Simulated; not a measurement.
## Single-point calculation, with input and output: CH2ClFSi

- system: CH2ClFSi
- method: RKS B3LYP-D4/def2-TZVPP

The geometry comes from this level: PBE0-D4/def2-TZVP.

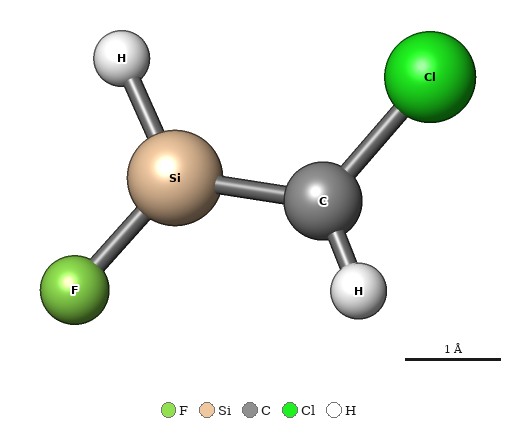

*The structure (ball-and-stick view, seen at a tilt).*

## Results in brief

| quantity | value |
| --- | --- |
| outcome | converged |
| total energy | −24190.0209 eV |
| mean-field energy | −24189.7992 eV |
| dispersion energy | −0.2217 eV |
| SCF solution under orbital rotations | stable |
| hardware | 2 threads of Arm Neoverse V2, 23 GiB of memory available, shared host |
| wall time | 2.1 s (CPU time 3.9 s) |
| peak memory | 0.36 GiB |

## Input
```yaml
crystal:
  periodic: [false, false, false]
  atoms:
    - {symbol: F, position_ang: [-1.746315, 1.740181, -0.580310]}
    - {symbol: Si, position_ang: [-0.397574, 0.907950, -0.656785]}
    - {symbol: C, position_ang: [-0.076272, -0.381146, 0.398509]}
    - {symbol: Cl, position_ang: [1.402281, -1.269197, 0.291381]}
    - {symbol: H, position_ang: [0.471843, 1.409133, -1.727336]}
    - {symbol: H, position_ang: [-0.747265, -0.719732, 1.177012]}
basis:
  gaussian: {orbitals: def2-TZVPP}
hamiltonian: {xc: {name: B3LYP}, dispersion: d4}
```

Command:
```bash
dft run in.yaml --threads 2 --pin off --events-out ev --progress --plain --max-ram 4352MiB
```

## Log
```
Functional definition: B3LYP
  name "B3LYP"
  cite "Stephens, Devlin, Chabalowski & Frisch, J. Phys. Chem. 98, 11623 (1994) doi:10.1021/j100096a001"
  cite "Becke, Phys. Rev. A 38, 3098 (1988) doi:10.1103/PhysRevA.38.3098"
  cite "Lee, Yang & Parr, Phys. Rev. B 37, 785 (1988) doi:10.1103/PhysRevB.37.785"
  cite "Vosko, Wilk & Nusair, Can. J. Phys. 58, 1200 (1980) doi:10.1139/p80-159"
  parameter a0 = 0.2
  parameter ax = 0.72
  parameter ac = 0.81
  exchange = (1 - a0 - ax)*slater_x + ax*b88_x + a0*exact_x
  correlation = (1 - ac)*vwn_rpa_c + ac*lyp_c
1058 factors; their error is unknown
mean field evaluation 1: about -24181.7897 eV, gradient 6.1e1 eV
mean field evaluation 2: about -24161.8869 eV, gradient 9.8e1 eV
mean field evaluation 4: about -24189.5851 eV, gradient 1.1e1 eV
mean field evaluation 8: about -24189.7571 eV, gradient 1.4e-1 eV
mean field evaluation 16: about -24189.7990 eV, gradient 8.9e-5 eV
mean field -24189.79899658 eV, -888.9587166898 hartree, gradient 8.9e-5 eV, S^2 0.000000; 0 other end points of the search recorded, 0 dependent functions left out
reference -24189.79923094 eV, -888.9587253024 hartree; 24, 24 occupied and 150, 150 virtual orbitals, 1058 factors
Total energy: -24190.02089839 eV, -888.9668714307 hartree
```
